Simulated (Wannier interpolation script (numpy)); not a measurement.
# Spin Hall conductivity of W

Tungsten (W), cubic, space group Pm3̄n (No. 223), with a = 5.083 Å. PBE with spin–orbit coupling in Quantum ESPRESSO, Wannier interpolation from 3 × 3 × 3 to 48 × 48 × 48 k-points, with Fermi occupations at 300 K. In σ^z_xy the upper letter is the direction of the spin, the lower ones those of current and field. The unit, (ħ/e) S/cm, gives half the numbers of ħ/2e. In this cubic crystal one number holds for every such set of perpendicular axes, up to the sign.

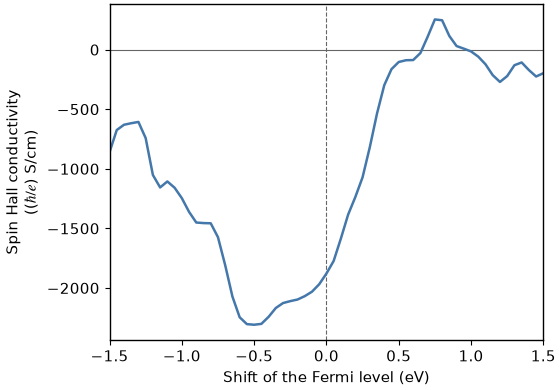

The spin Hall conductivity of the neutral crystal, at zero shift, is −1880 (ħ/e) S/cm. Within 0.1 eV to either side it lies between −2030 and −1590 (ħ/e) S/cm. The sign changes at about +0.65 and +0.95 eV. The curve lies farthest from zero at −0.50 eV, with −2310 (ħ/e) S/cm. The unnamed code, with its own potentials, gives −1860 (ħ/e) S/cm for the same cell. Small kinks in the curve can come from the finite mesh. Across the transition series the intrinsic value tends to be negative up to about half filling of the d shell and positive beyond. W, with 6 valence electrons, follows that rule. The shift moves the filling alone; the bands stay those of the pure crystal. Impurity scattering (skew scattering, side jump) isn't included. This is not the usual form of W, which has the space group Im3̄m.

Unless a measurement is named, the values are calculated.

Measured cost of this study's runs, whether or not they are used above (PBE, spin-orbit, W, 8 atoms, cutoff 761.9 eV), on shared hosts:

| program | run | k-mesh | hardware | wall time |
| --- | --- | --- | --- | --- |
| Quantum ESPRESSO's pw.x | SCF | 4×4×4 | 8 MPI ranks of Arm Neoverse V1 | 3.1 min |
| Quantum ESPRESSO's pw.x | states at fixed density | 3×3×3 | 8 MPI ranks of Arm Neoverse V1 | 18 min |
| Wannier interpolation script | sums over meshes up to 48×48×48 | 3×3×3 | 8 threads of Arm Neoverse V1 | 2.6 min |

Each time is that of one step. Some steps read the files of earlier runs, which need not all be listed here.
